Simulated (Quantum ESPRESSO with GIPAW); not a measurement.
# 35Cl and 89Y NMR of YCl3, calculated, part 2 of 2

Aim: the magnetic shielding of every site in YCl3.

Quantum ESPRESSO with GIPAW; PBEsol.

So far. Step 2 (The SCF step): It converged in 11 cycles to an estimated accuracy of 3e-11 Ry, on 10 irreducible k-points.

### 3. GIPAW: job nmr (continued)

Level of this step: DFT, PBEsol, plane-wave PAW (pslibrary 1.0.0 recipes), scalar-relativistic, GIPAW shieldings (Quantum ESPRESSO with GIPAW).

The f-sum rule is met to 0.0030 of 72.2 (0.004 %). Converged shieldings require that this miss be small, but a small miss does not prove them.

From the symmetric part of each tensor, with principal values σ11 ≤ σ22 ≤ σ33: σ_iso is their mean, the span is σ33 − σ11 and the skew 3(σ_iso − σ22)/span. (gipaw.x prints an anisotropy in another convention.)

```csv
site,atom no.,atoms in cell,σ_iso (ppm),span (ppm),skew
Y,1,2,2110.9,113.1,-0.94
Cl(1),3,4,543.5,132.7,-0.13
Cl(2),7,2,542.9,153.4,-0.19
```

The macroscopic shape term is switched off. For a spherical sample the valence susceptibility of this run would add about 7 ppm to every site, a rough estimate, since the susceptibility converges slowly and lacks part of the PAW terms. Differences within the crystal don't depend on it, but shieldings of different compounds can't be compared to better than a few ppm without it.

In this run the largest span is that of Cl(2) (site symmetry m), with principal values 461.3, 552.7 and 614.7 ppm.

How the isotropic values are made up (ppm). The core part is that of the free atom's core; bare is the current of the smooth valence states; the last two are what the PAW spheres add to the diamagnetic and the paramagnetic current:

```csv
site,core,bare,"reconstruction, dia","reconstruction, para"
Y,3553.1,30.4,-28.2,-1444.4
Cl(1),1049.9,46.5,-8.0,-544.9
Cl(2),1049.9,46.5,-8.0,-545.5
```

35Cl also has a quadrupolar coupling here. It is not given: on PAW files the efg job of this gipaw.x leaves out the augmentation charge of neighbouring atoms and can miss by tens of per cent.

### 4. From shieldings to shifts

Spectra are read against a reference compound, and shifts rise as shieldings fall. A slope other than one corrects for the functional's tendency to overstate or understate differences of shielding.

Shifts follow from reference lines fitted to measured solids with this functional and these files. 35Cl: δ = (909.6 − σ) / 1.084, zero at aqueous Cl-, fitted to 5 measured values, from AlCl3, CuCl, KCl, LiCl and NaCl, with a scatter of 4.3 ppm r.m.s., with σ taken with the shape term of a sphere (6.9 ppm here). Kinds of site that fitted badly were split off after the misses were seen, so the scatter is that of the points kept.

Covalently bonded atoms count as neighbours within 1.18 times the sum of their radii. Otherwise a cation's neighbours lie within 1.2 times its shortest bond (1.3 for large cations, each anion's radius taken off where they differ), and an anion's are the cations that count it.

```csv
site,atom no.,atoms in cell,surroundings,bonds (Å),δ_iso (ppm)
Y,1,2,YCl6,2.630,-
Cl(1),3,4,bound to Y2,2.630,331.4
Cl(2),7,2,bound to Y2,2.629,331.9
```

The 2 Cl sites spread over 0.6 ppm in shielding, from Cl(2) (least shielded) to Cl(1).

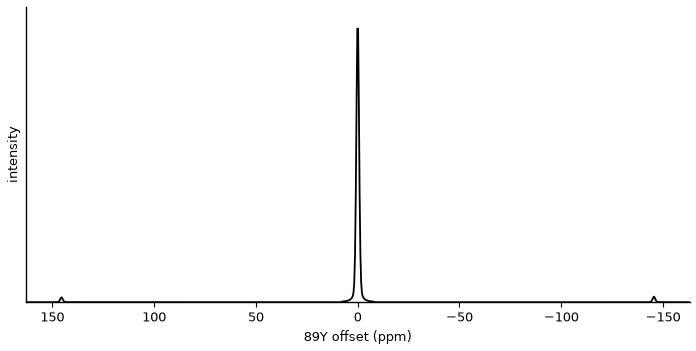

Simulated spectrum: 89Y MAS at 5 kHz, 16.4 T (34.4 MHz), lines broadened by 1.5 ppm; the axis counts ppm from the isotropic position of Y, as −Δσ; rigid lattice, with dipolar and J couplings left out. Lines over 1.5 % of the strongest (ppm: area): 145.5: 0.02, 0.0: 1.00, -145.5: 0.02. Spinning sidebands lie 145.5 ppm apart.

### 5. A run with a fault

One more run, with a slip of the kind that is easily made.

Input file scf.in:

```
&control
  calculation = 'scf'
  prefix = 'x'
  outdir = './tmp/'
  pseudo_dir = './'
/
&system
  ibrav = 0
  nat = 8
  ntyp = 2
  ecutwfc = 55
  ecutrho = 330
  nbnd = 32
/
&electrons
  conv_thr = 0.001
  mixing_beta = 0.7
  electron_maxstep = 100
/
ATOMIC_SPECIES
  Y 88.906 Y.pbesol-spn-kjpaw_psl.1.0.0-gipaw.UPF
  Cl 35.450 Cl.pbesol-n-kjpaw_psl.1.0.0-gipaw.UPF
CELL_PARAMETERS angstrom
  3.46000000 -5.97000000 0.00000000
  3.46000000 5.97000000 0.00000000
  -2.30788960 0.00000000 6.01225795
ATOMIC_POSITIONS crystal
  Y 0.16648479 0.83351520 0.00000000
  Y 0.83351520 0.16648479 0.00000000
  Cl 0.41939289 0.05072213 0.75855586
  Cl 0.94927787 0.58060711 0.24144414
  Cl 0.58060711 0.94927787 0.24144414
  Cl 0.05072213 0.41939289 0.75855586
  Cl 0.79325231 0.79325231 0.75182056
  Cl 0.20674769 0.20674769 0.24817944
K_POINTS automatic
  3 3 3 0 0 0
```

On the command line:

```bash
mpirun -np 4 pw.x -nk 4 -in scf.in > scf.out
```

This SCF reached its threshold; then the response:

Input file nmr.in:

```
&inputgipaw
  job = 'nmr'
  prefix = 'x'
  tmp_dir = './tmp/'
  restart_mode = 'from_scratch'
  verbosity = 'low'
  q_gipaw = 0.01
  spline_ps = .true.
  conv_threshold = 1.0d-11
  use_nmr_macroscopic_shape = .false.
  pawproj(1) = .true.
  pawproj(2) = .true.
/
```

On the command line:

```bash
mpirun -np 4 gipaw.x -in nmr.in > nmr.out
```

Log:

```text
[banner, memory and clock lines left out]
[a note of our patched build left out]

     Parallelizing q-star over 1 images

     IMPORTANT: XC functional enforced from input :
     Exchange-correlation= PBESOL
                           (   1   4  10   8   0   0   0)
     Any further DFT definition will be discarded
     Please, verify this is what you really want

     Check: negative core charge=   -0.000002
[...]
projs nearly linearly dependent: l=0  n1,n2= 1, 2  s=  0.99281050
[...]
alpha_pv=     80.5849 eV

     spline_ps is .false., expect some extrapolation errors

     q-space interpolation up to    66.00 Rydberg

     GIPAW job: nmr
     NMR macroscopic correction: no
[...]
Computing the magnetic susceptibility     isolve=0    ethr=  0.1000E-10
     Starting from scratch
     k-point #    1 of    10      pool #  1    cpu time:       1.7
[...]
End of magnetic susceptibility calculation

     f-sum rule (1st term):
           -71.1988          0.0000          0.0011
[...]
Total NMR chemical shifts in ppm: ---------------------------------------
     (adopting the Simpson convention for anisotropy and asymmetry)-----------

     Atom  1  Y   pos: (  0.501436  0.577111  0.000000)  Total sigma:        2130.00
[...]
Y       1    anisotropy:   -111.65    eta:    0.0419
[...]
Atom  2  Y   pos: (  0.501436 -0.577111  0.000000)  Total sigma:        2130.00
[...]
Atom  3  Cl  pos: ( -0.017980 -0.318972  0.660944)  Total sigma:         526.93
[...]
Cl      3    anisotropy:   -103.54    eta:    0.8473
[...]
Atom  4  Cl  pos: (  0.686384 -0.318972  0.210375)  Total sigma:         526.93
[...]
Atom  5  Cl  pos: (  0.686384  0.318972  0.210375)  Total sigma:         526.93
[...]
Atom  6  Cl  pos: ( -0.017980  0.318972  0.660944)  Total sigma:         526.93
[...]
Atom  7  Cl  pos: (  0.544071 -0.000000  0.655075)  Total sigma:         525.87
[...]
Cl      7    anisotropy:   -122.32    eta:    0.7694
[...]
Atom  8  Cl  pos: (  0.124333 -0.000000  0.216243)  Total sigma:         525.87
[...]
```

Run time: 9.1 min. Hardware: 4 MPI ranks of Arm Neoverse V1, shared host; peak memory 0.71 GiB; 36 min of CPU time.

The run ends without an error, but the fault (a loose SCF threshold) moves σ_iso of Y by +19.1 ppm (both without the shape term); the f-sum rule is missed by 0.061 electrons. Its numbers are not to be used. Errors of the ground-state wavefunctions pass into the induced current.

### 6. Results

* 35Cl shift: 331.9, 331.4 ppm
* 89Y shielding without shape term: 2110.9 ppm

What this shows: 35Cl has 2 sites, in the ratio 1:2: Cl(2) (bound to Y2) at a shift of 331.9 and Cl(1) (bound to Y2) at a shift of 331.4 ppm. The closest two lie 0.53 ppm apart, less than the scatter of the reference line; errors within one crystal cancel in part, but their order is not certain. No sound run at another cutoff or mesh is at hand, so convergence rests on the f-sum rule and on experience with these files. The scalar-relativistic files are used with non-relativistic response operators, which weighs most on the heavy atoms' own shieldings. This build of gipaw.x prints that it is not audited and that its numbers are no references by themselves. It also reports spline_ps as false although the input sets it; why was not traced.

[Banner, clock, file and message-heading lines were taken out of the pw.x and gipaw.x logs.]

[Logs are printed without paths, hosts, clocks, repeated set-up lines and the standing remarks that a program may print on its own settings, such as how far it seeks lower states.]

[Hosts, paths, dates, database ids (printed as entryN), source tags and the programs' standing remarks are cut or masked in the printed files.]

[Where no reference line passes its bar on scatter, no shift is given, so a measured shift of this compound may stand uncompared.]

[This study's Quantum ESPRESSO runs used a patched development version (8.0dev).]
